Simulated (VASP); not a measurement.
**MgO (Fm-3m): a series in a change of volume**

How do the elastic response and the band edges of MgO follow a change of volume?

Program: VASP 6.6.1. Level of theory: PBEsol; plane waves and PAW (Mg, O), in the first sound run; inputs show where later runs differ. Results are calculated unless marked as measured.

The database entry behind the starting cell lists a temperature of 1305 K, so it need not match the best structure at ambient conditions.

### 1. Set-up

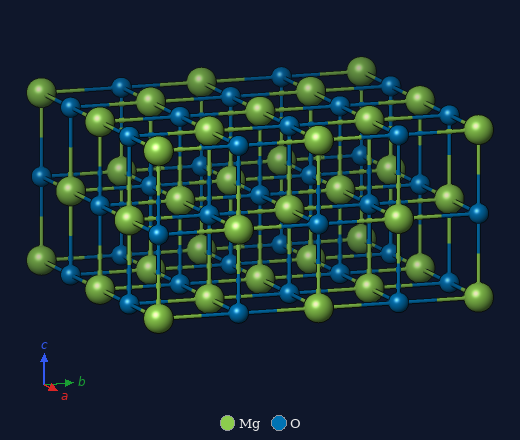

The cell as given, slightly off an axis (magnesium green, oxygen blue). 2×2×1 cells are drawn. This picture shows the conventional cell, with its axes. Some periodic images of atoms are drawn too.

Structure file:

```
Mg O
1.0
     0.00000    2.13515    2.13515
     2.13515    0.00000    2.13515
     2.13515    2.13515    0.00000
Mg O
1 1
Direct
  0.00000 0.00000 0.00000
  0.50000 0.50000 0.50000
```

### 2. Relax the crystal, PBEsol

The series starts from the cell that this level prefers, so that zero strain is near zero stress.

This step took 2 runs in a row; the last is shown.

Level: PBEsol; plane waves and PAW (Mg, O).

The input, INCAR:

```
SYSTEM = MgO
PREC = Accurate
ENCUT = 600
EDIFF = 1E-07
NELM = 120
ISMEAR = 0
SIGMA = 0.02
LREAL = .FALSE.
ALGO = Normal
GGA = PS
NBANDS = 10
LASPH = .TRUE.
LORBIT = 11
LWAVE = .FALSE.
LCHARG = .FALSE.
KPAR = 16
IBRION = 2
NSW = 40
ISIF = 3
EDIFFG = -0.005
POTIM = 0.4
```

The input, POSCAR:

```
MgO
1.0
    0.0000000000      2.1037535261      2.1037535261
    2.1037535261      0.0000000000      2.1037535261
    2.1037535261      2.1037535261      0.0000000000
Mg O
1 1
Direct
    0.0000000000      0.0000000000      0.0000000000
    0.5000000000      0.5000000000      0.5000000000
```

The input, KPOINTS:

```
Automatic mesh
0
Gamma
12 12 12
0 0 0
```

The projector-augmented-wave data sets are Mg and O (PBE family, release 64).

Command:

```
mpirun -np 16 vasp_std
```

The program printed:

```text
[banner, memory and clock lines left out]
running   16 mpi-ranks, on    1 nodes
[...]
|                                                                             |
|           W    W    AA    RRRRR   N    N  II  N    N   GGGG   !!!           |
|           W    W   A  A   R    R  NN   N  II  NN   N  G    G  !!!           |
|           W    W  A    A  R    R  N N  N  II  N N  N  G       !!!           |
|           W WW W  AAAAAA  RRRRR   N  N N  II  N  N N  G  GGG   !            |
|           WW  WW  A    A  R   R   N   NN  II  N   NN  G    G                |
|           W    W  A    A  R    R  N    N  II  N    N   GGGG   !!!           |
|                                                                             |
|     For optimal performance we recommend to set                             |
|       NCORE = 2 up to number-of-cores-per-socket                            |
|     NCORE specifies how many cores store one orbital (NPAR=cpu/NCORE).      |
|     This setting can greatly improve the performance of VASP for DFT.       |
[...]
|     You enforced a specific xc type in the INCAR file but a different       |
|     [... a line on the potential file left out ...]
|     I HOPE YOU KNOW WHAT YOU ARE DOING!                                     |
|                                                                             |

 LDA part: xc-table for (Slater+PW92), standard interpolation
 POSCAR, INCAR and KPOINTS ok, starting setup
[...]
entering main loop
       N       E                     dE             d eps       ncg     rms          rms(c)
DAV:   1     0.148322023844E+02    0.14832E+02   -0.50031E+03  1640   0.799E+02
DAV:   2    -0.132383458985E+02   -0.28071E+02   -0.27706E+02  1686   0.146E+02
DAV:   3    -0.138985400130E+02   -0.66019E+00   -0.65969E+00  1672   0.197E+01
DAV:   4    -0.139002388235E+02   -0.16988E-02   -0.16988E-02  1634   0.110E+00
[...]
DAV:  11    -0.125154060106E+02   -0.87329E-06   -0.40051E-06  1554   0.155E-02    0.328E-03
DAV:  12    -0.125154065510E+02   -0.54035E-06   -0.99505E-08  1202   0.385E-03    0.414E-04
DAV:  13    -0.125154066184E+02   -0.67452E-07   -0.12962E-08   790   0.947E-04
   1 F= -.12515407E+02 E0= -.12515407E+02  d E =-.125154E+02
[...]
reached required accuracy - stopping structural energy minimisation
```

Elapsed: 2.8 s, on 16 MPI ranks of Intel Xeon 6975P-C (Granite Rapids), shared host; peak memory 2.4 GiB.

The logs omit lines about the potential files and the build; timing stands in the text.

OUTCAR, selected parts (step 2):

```text
  Total        0.0051927      0.0051927      0.0051927      0.0000000      0.0000000      0.0000000
  in kB        0.4467737      0.4467737      0.4467737      0.0000000      0.0000000      0.0000000
  external PRESSURE =       0.4467737 kB  Pullay stress =       0.0000000 kB

 POSITION                                       TOTAL-FORCE (eV/Angst)
 -----------------------------------------------------------------------------------
      0.00000      0.00000      0.00000        -0.000000      0.000000      0.000000
      2.10375      2.10375      2.10375         0.000000     -0.000000     -0.000000
 -----------------------------------------------------------------------------------
    total drift:                               -0.000000     -0.000000      0.000000

  FREE ENERGIE OF THE ION-ELECTRON SYSTEM (eV)
  ---------------------------------------------------
  free  energy   TOTEN  =       -12.5154066184 eV

  energy  without entropy=      -12.5154066184  energy(sigma->0) =      -12.51540662

 reached required accuracy - stopping structural energy minimisation

[... 3 further parts left out ...]
[key lines of the parts left out:]
E-fermi :   3.2106
```

This run gave:

| Item | Value |
| --- | --- |
| energy(sigma→0) of the program | -12.5154 eV |
| stress, compression positive | xx, yy, zz 0.04, 0.04, 0.04 GPa |
| volume | 18.621 Å³ |
| ionic steps | 1 |

### 3. Relax at fixed volume, PBEsol

One member in full: the volume is scaled by 1.02, and the cell is held.

Level: PBEsol; plane waves and PAW (Mg, O).

Changes to INCAR since step 2:

```diff
@@ -15,7 +15,8 @@
 LCHARG = .FALSE.
-KPAR = 16
+KPAR = 4
 IBRION = 2
 NSW = 40
-ISIF = 3
-EDIFFG = -0.005
+ISIF = 2
+EDIFFG = -0.004
 POTIM = 0.4
+MAXMIX = 40
```

The input, POSCAR:

```
MgO
1.0
    0.0000000000      2.1176860747      2.1176860747
    2.1176860747      0.0000000000      2.1176860747
    2.1176860747      2.1176860747      0.0000000000
Mg O
1 1
Direct
    0.0000000000      0.0000000000      0.0000000000
    0.5000000000      0.5000000000      0.5000000000
```

KPOINTS is that of step 2.

Command:

```
mpirun -np 4 vasp_std
```

The program printed:

```text
[banner, memory and clock lines left out]
running    4 mpi-ranks, on    1 nodes
[...]
[... a notice as in an earlier step ...]

 LDA part: xc-table for (Slater+PW92), standard interpolation
 POSCAR, INCAR and KPOINTS ok, starting setup
[...]
entering main loop
       N       E                     dE             d eps       ncg     rms          rms(c)
DAV:   1     0.170226708942E+02    0.17023E+02   -0.50485E+03  1632   0.809E+02
DAV:   2    -0.131891828946E+02   -0.30212E+02   -0.28995E+02  1646   0.146E+02
DAV:   3    -0.138918902086E+02   -0.70271E+00   -0.70197E+00  1684   0.209E+01
DAV:   4    -0.138936275742E+02   -0.17374E-02   -0.17373E-02  1614   0.114E+00
[...]
DAV:  11    -0.125127017454E+02   -0.87900E-06   -0.42139E-06  1538   0.155E-02    0.334E-03
DAV:  12    -0.125127023323E+02   -0.58689E-06   -0.10671E-07  1346   0.396E-03    0.465E-04
DAV:  13    -0.125127023979E+02   -0.65572E-07   -0.14297E-08   790   0.972E-04
   1 F= -.12512702E+02 E0= -.12512702E+02  d E =-.125127E+02
[...]
reached required accuracy - stopping structural energy minimisation
```

The job ended after 3.4 s (4 MPI ranks; peak memory 0.55 GiB; 8.2 s of CPU time).

From OUTCAR (step 3):

```text
  Total       -0.3589136     -0.3589136     -0.3589136      0.0000000      0.0000000     -0.0000000
  in kB      -30.2751094    -30.2751094    -30.2751094      0.0000000      0.0000000     -0.0000000
  external PRESSURE =     -30.2751094 kB  Pullay stress =       0.0000000 kB

 POSITION                                       TOTAL-FORCE (eV/Angst)
 -----------------------------------------------------------------------------------
      0.00000      0.00000      0.00000        -0.000000      0.000000      0.000000
      2.11769      2.11769      2.11769         0.000000     -0.000000      0.000000
 -----------------------------------------------------------------------------------
    total drift:                               -0.000000     -0.000000      0.000000

  FREE ENERGIE OF THE ION-ELECTRON SYSTEM (eV)
  ---------------------------------------------------
  free  energy   TOTEN  =       -12.5127023979 eV

  energy  without entropy=      -12.5127023979  energy(sigma->0) =      -12.51270240

[... 2 parts as in an earlier step ...]

[... 2 further parts left out ...]
[key lines of the parts left out:]
E-fermi :   3.1129
```

Read from the output:

| Item | Value |
| --- | --- |
| energy(sigma→0) of the program | -12.5127 eV |
| stress, compression positive | xx, yy, zz -3.03, -3.03, -3.03 GPa |
| ionic steps | 1 |

(Continued in part 2 of 3.)

[Lines on the potential files, build, host, timing and source positions are cut from VASP's logs without a mark.]

[Logs are printed without paths, hosts, clocks, repeated set-up lines and the standing remarks that a program may print on its own settings, such as how far it seeks lower states.]

[Hosts, paths, dates, database ids (printed as entryN), source tags and the programs' standing remarks are cut or masked in the printed files.]

[In band tables of VASP the shares of atoms and orbitals are scaled to a sum of 1 inside the atoms' spheres.]
